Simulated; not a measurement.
# C₂H₇AlBF: a spread of methods and bases

How do the results and run time of C₂H₇AlBF respond when the settings are drawn wide?

Method: the settings change from run to run; program: unnamed code, Gaussian basis.

## 1. The molecule

The structure was relaxed beforehand with PBE0-D4 in a triple-zeta def2 set.

SMILES `C[BH][Al]([CH3])[F]`, 12 atoms, charge 0, spin multiplicity 1.

Atoms are counted from 1 here; the program's logs count them from 0.

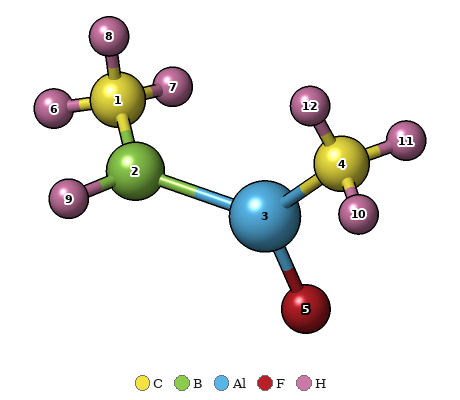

The structure; carbon yellow, boron green, aluminium blue, fluorine red, hydrogen pink; atoms are numbered from 1 in the order of the file.

## 2. PBEsol/6-31G

Set apart from the defaults: unrestricted orbitals, a grid of angular degree 11, relativity set to scalar, high accuracy.

Contents of in.yaml:

```yaml
crystal:
  periodic: [false, false, false]
  atoms:
    - {symbol: C, position_ang: [-1.592854, -0.347787, 1.631770]}
    - {symbol: B, position_ang: [-0.674728, 0.695994, 0.931767]}
    - {symbol: Al, position_ang: [1.116261, 0.272502, -0.148799]}
    - {symbol: C, position_ang: [1.316145, -0.187674, -2.032424]}
    - {symbol: F, position_ang: [2.531684, 0.354981, 0.722571]}
    - {symbol: H, position_ang: [-2.142620, 0.039176, 2.494010]}
    - {symbol: H, position_ang: [-1.156208, -1.317653, 1.873828]}
    - {symbol: H, position_ang: [-2.365050, -0.538055, 0.862724]}
    - {symbol: H, position_ang: [-1.075228, 1.833129, 0.949810]}
    - {symbol: H, position_ang: [2.011876, 0.496130, -2.529593]}
    - {symbol: H, position_ang: [1.736876, -1.193243, -2.141039]}
    - {symbol: H, position_ang: [0.370746, -0.162599, -2.580724]}
basis:
  gaussian: {orbitals: 6-31G, final_grid: {core_spheres: 5, valence_spheres: 4, degree: 11}}
magnetization: {spin_polarized: true, initial_magnetization: 0}
hamiltonian: {xc: {name: PBEsol}, pseudopotentials: {relativity: scalar}}
accuracy: high
```

Started as:

```sh
$ dft run in.yaml --threads 4 --pin off --events-out ev --progress --plain --max-ram 10444MiB
```

Standard output:

```text
Functional definition: PBEsol
  name "PBEsol"
  cite "Perdew et al., Phys. Rev. Lett. 100, 136406 (2008) doi:10.1103/PhysRevLett.100.136406"
  cite "Perdew, Burke & Ernzerhof, Phys. Rev. Lett. 77, 3865 (1996) doi:10.1103/PhysRevLett.77.3865"
  parent pbesol
  exchange = pbesol_x
  correlation = pbesol_c
1623 factors; integrals over basis functions are off by at most 5.2e-9 eV
mean field evaluation 1: about -12133.0189 eV, gradient 5.3e1 eV
mean field evaluation 2: about -12109.6358 eV, gradient 8.8e1 eV
mean field evaluation 4: about -12145.9715 eV, gradient 5.0e0 eV
mean field evaluation 8: about -12146.0682 eV, gradient 4.8e-1 eV
mean field evaluation 16: about -12146.0695 eV, gradient 4.2e-5 eV
mean field -12146.06948663 eV, -446.3598207321 hartree, gradient 5.2e-8 eV, S^2 0.000000; 0 other end points of the search recorded, 0 dependent functions left out
reference -12146.06949037 eV, -446.3598208696 hartree; 23, 23 occupied and 40, 40 virtual orbitals, 1623 factors
Total energy: -12146.06949037 eV, -446.3598208696 hartree
Relativity: scalar
```

Wall time 1.1 s (4 threads of AMD EPYC 7R43, shared host).

⟨S²⟩ 0.000.

## 3. PBE0/def2-TZVPD

Set apart from the defaults: charge -1, multiplicity 2, atoms shaken by 0.08 Å, D3(BJ) dispersion, high accuracy.

Contents of in.yaml:

```yaml
crystal:
  periodic: [false, false, false]
  atoms:
    - {symbol: C, position_ang: [-1.600255, -0.246395, 1.658096]}
    - {symbol: B, position_ang: [-0.644763, 0.741988, 0.958541]}
    - {symbol: Al, position_ang: [1.157171, 0.211133, -0.111525]}
    - {symbol: C, position_ang: [1.333647, -0.215547, -2.074694]}
    - {symbol: F, position_ang: [2.468065, 0.252305, 0.698580]}
    - {symbol: H, position_ang: [-2.132583, 0.097954, 2.483380]}
    - {symbol: H, position_ang: [-1.151092, -1.289704, 1.816858]}
    - {symbol: H, position_ang: [-2.186369, -0.485341, 0.904817]}
    - {symbol: H, position_ang: [-1.115030, 1.651350, 1.134418]}
    - {symbol: H, position_ang: [2.077991, 0.471304, -2.491196]}
    - {symbol: H, position_ang: [1.819010, -1.185180, -2.203396]}
    - {symbol: H, position_ang: [0.285526, -0.021582, -2.465749]}
basis:
  gaussian: {orbitals: def2-TZVPD}
total_charge: -1
magnetization: {spin_polarized: true, initial_magnetization: 1}
hamiltonian: {xc: {name: PBE0}, dispersion: d3bj}
accuracy: high
output: {forces: true}
```

Same command.

Standard output, shortened:

```text
Functional definition: PBE0
  name "PBE0"
  cite "Adamo & Barone, J. Chem. Phys. 110, 6158 (1999) doi:10.1063/1.478522"
  cite "Perdew, Burke & Ernzerhof, Phys. Rev. Lett. 77, 3865 (1996) doi:10.1103/PhysRevLett.77.3865"
  parent pbe
[...]
4245 factors; integrals over basis functions are off by at most 5.5e-9 eV
[...]
mean field -12171.37636089 eV, -447.2898312075 hartree, gradient 6.3e-8 eV, S^2 0.754660; 6 other end points of the search recorded, 0 dependent functions left out
[...]
reference -12171.37636581 eV, -447.2898313885 hartree; 24, 23 occupied and 233, 234 virtual orbitals, 4245 factors
Total energy: -12171.54917792 eV, -447.2961821162 hartree
Atom 0 at    -1.600255    -0.246395     1.658096 Å, force     4.023737    -2.945208     1.773247 eV/Å
Atom 1 at    -0.644763     0.741988     0.958541 Å, force     3.690607    -3.961905    -1.262918 eV/Å
Atom 2 at     1.157171     0.211133    -0.111525 Å, force    -5.871026     0.695118    -1.883987 eV/Å
Atom 3 at     1.333647    -0.215547    -2.074694 Å, force    -0.197560     0.699728     0.655609 eV/Å
Atom 4 at     2.468065     0.252305     0.698580 Å, force     4.896047    -0.189768     2.284052 eV/Å
Atom 5 at    -2.132583     0.097954     2.483380 Å, force    -0.976487     0.547685     1.646618 eV/Å
Atom 6 at    -1.151092    -1.289704     1.816858 Å, force    -0.406027     1.025256     0.621948 eV/Å
Atom 7 at    -2.186369    -0.485341     0.904817 Å, force    -3.817377    -0.997078    -3.523410 eV/Å
Atom 8 at    -1.115030     1.651350     1.134418 Å, force    -1.905978     5.887543     0.240446 eV/Å
Atom 9 at     2.077991     0.471304    -2.491196 Å, force    -0.220348     0.356454    -0.263986 eV/Å
Atom 10 at     1.819010    -1.185180    -2.203396 Å, force    -0.676128    -0.417894    -0.347269 eV/Å
Atom 11 at     0.285526    -0.021582    -2.465749 Å, force     1.460538    -0.699929     0.059650 eV/Å
Dipole moment:     0.584504    -0.433086    -0.437555 e Å
```

It took 60 s on 4 threads of AMD EPYC 7R43, shared host; peak memory 2.2 GiB.

Largest force 6.205 eV/Å, ⟨S²⟩ 0.755.

## 4. LC-wPBE/def2-TZVPP

Options: charge +1, multiplicity 2, coordinates scaled by 1.25, finite nuclei, high accuracy, the search for lower states set to full.

Contents of in.yaml:

```yaml
crystal:
  periodic: [false, false, false]
  atoms:
    - {symbol: C, position_ang: [-1.991067, -0.434733, 2.039712]}
    - {symbol: B, position_ang: [-0.843410, 0.869992, 1.164709]}
    - {symbol: Al, position_ang: [1.395326, 0.340627, -0.185999]}
    - {symbol: C, position_ang: [1.645181, -0.234592, -2.540530]}
    - {symbol: F, position_ang: [3.164605, 0.443727, 0.903214]}
    - {symbol: H, position_ang: [-2.678275, 0.048969, 3.117513]}
    - {symbol: H, position_ang: [-1.445260, -1.647066, 2.342285]}
    - {symbol: H, position_ang: [-2.956313, -0.672569, 1.078405]}
    - {symbol: H, position_ang: [-1.344035, 2.291412, 1.187263]}
    - {symbol: H, position_ang: [2.514845, 0.620163, -3.161991]}
    - {symbol: H, position_ang: [2.171096, -1.491554, -2.676299]}
    - {symbol: H, position_ang: [0.463433, -0.203249, -3.225905]}
basis:
  gaussian: {orbitals: def2-TZVPP, nuclear_model: gaussian}
total_charge: 1
magnetization: {spin_polarized: true, initial_magnetization: 1}
hamiltonian: {xc: {name: LC-wPBE}}
accuracy: high
scf: {lower_state_search: full}
output: {forces: true}
```

Same command.

Standard output, shortened:

```text
Functional definition: LC-wPBE
  name "LC-wPBE"
  cite "Vydrov & Scuseria, J. Chem. Phys. 125, 234109 (2006) doi:10.1063/1.2409292"
  cite "Heyd & Scuseria, J. Chem. Phys. 120, 7274 (2004) doi:10.1063/1.1668634"
  cite "Ernzerhof & Perdew, J. Chem. Phys. 109, 3313 (1998) doi:10.1063/1.476928"
  cite "Perdew, Burke & Ernzerhof, Phys. Rev. Lett. 77, 3865 (1996) doi:10.1103/PhysRevLett.77.3865"
  parent pbe
[...]
4636 factors; integrals over basis functions are off by at most 2.1e-7 eV
1039 factors; integrals over basis functions are off by at most 2.3e-9 eV
[...]
mean field -12157.40063890 eV, -446.7762328973 hartree, gradient 5.8e-8 eV, S^2 0.858473; 4 other end points of the search recorded, 0 dependent functions left out
[...]
reference -12157.40063890 eV, -446.7762328974 hartree; 23, 22 occupied and 241, 242 virtual orbitals, 4636 factors
[...]
Atom 2 at     1.395326     0.340627    -0.185999 Å, force     3.821130    -0.076100     1.148972 eV/Å
Atom 3 at     1.645181    -0.234592    -2.540530 Å, force     0.419590    -1.111772    -4.321044 eV/Å
Atom 4 at     3.164605     0.443727     0.903214 Å, force    -4.422270    -0.228679    -2.588366 eV/Å
Atom 5 at    -2.678275     0.048969     3.117513 Å, force     2.735266    -1.347547    -3.778966 eV/Å
Atom 6 at    -1.445260    -1.647066     2.342285 Å, force    -1.822974     4.409131    -1.080935 eV/Å
Atom 7 at    -2.956313    -0.672569     1.078405 Å, force     3.359063     0.873463     3.141703 eV/Å
Atom 8 at    -1.344035     2.291412     1.187263 Å, force     1.800855    -3.458688    -0.408107 eV/Å
Atom 9 at     2.514845     0.620163    -3.161991 Å, force    -2.983202    -2.659953     2.650141 eV/Å
Atom 10 at     2.171096    -1.491554    -2.676299 Å, force    -1.847138     4.302538     1.030927 eV/Å
Atom 11 at     0.463433    -0.203249    -3.225905 Å, force     3.967329     0.005749     2.766150 eV/Å
Dipole moment:    -1.152029    -0.011876    -0.702515 e Å
```

It took 60 s on 4 threads of AMD EPYC 7R43, shared host; peak memory 2 GiB.

Largest force 5.129 eV/Å, ⟨S²⟩ 0.858. The spin excess of 0.11 shows a contaminated determinant.

## 5. PBE0/6-31++G**

Options: atoms shaken by 0.03 Å, high accuracy.

Contents of in.yaml:

```yaml
crystal:
  periodic: [false, false, false]
  atoms:
    - {symbol: C, position_ang: [-1.599388, -0.369942, 1.633210]}
    - {symbol: B, position_ang: [-0.677173, 0.746417, 0.869629]}
    - {symbol: Al, position_ang: [1.158352, 0.327569, -0.185978]}
    - {symbol: C, position_ang: [1.293620, -0.230118, -2.006238]}
    - {symbol: F, position_ang: [2.547536, 0.369924, 0.643849]}
    - {symbol: H, position_ang: [-2.126452, 0.077265, 2.468121]}
    - {symbol: H, position_ang: [-1.171606, -1.313974, 1.829535]}
    - {symbol: H, position_ang: [-2.338163, -0.579404, 0.837421]}
    - {symbol: H, position_ang: [-1.163070, 1.828146, 0.924905]}
    - {symbol: H, position_ang: [1.991743, 0.525325, -2.547122]}
    - {symbol: H, position_ang: [1.796088, -1.178651, -2.049559]}
    - {symbol: H, position_ang: [0.370268, -0.148621, -2.570289]}
basis:
  gaussian: {orbitals: "6-31++G**"}
hamiltonian: {xc: {name: PBE0}}
accuracy: high
```

Launched as before.

Standard output:

```text
Functional definition: PBE0
  name "PBE0"
  cite "Adamo & Barone, J. Chem. Phys. 110, 6158 (1999) doi:10.1063/1.478522"
  cite "Perdew, Burke & Ernzerhof, Phys. Rev. Lett. 77, 3865 (1996) doi:10.1103/PhysRevLett.77.3865"
  parent pbe
  parameter a = 0.25
  parameter kappa = 0.804
  parameter beta = 0.06672455060314922
  exchange = (1 - a)*pbe_x(kappa = kappa, mu = beta*pi^2/3) + a*exact_x
  correlation = pbe_c(beta = beta)
3044 factors; integrals over basis functions are off by at most 6.5e-9 eV
mean field evaluation 1: about -12156.0107 eV, gradient 7.9e1 eV
mean field evaluation 2: about -12149.3574 eV, gradient 9.4e1 eV
mean field evaluation 4: about -12169.9253 eV, gradient 5.1e0 eV
mean field evaluation 8: about -12170.1029 eV, gradient 1.5e-1 eV
mean field evaluation 16: about -12170.1030 eV, gradient 2.3e-5 eV
mean field -12170.10300433 eV, -447.2430362169 hartree, gradient 8.9e-8 eV, S^2 0.000000; 0 other end points of the search recorded, 0 dependent functions left out
reference -12170.10301064 eV, -447.2430364488 hartree; 23, 23 occupied and 118, 118 virtual orbitals, 3044 factors
Total energy: -12170.10301064 eV, -447.2430364488 hartree
```

It took 5.5 s on 4 threads of AMD EPYC 7R43, shared host; peak memory 0.67 GiB.

(Part 1 of 2 ends here.)
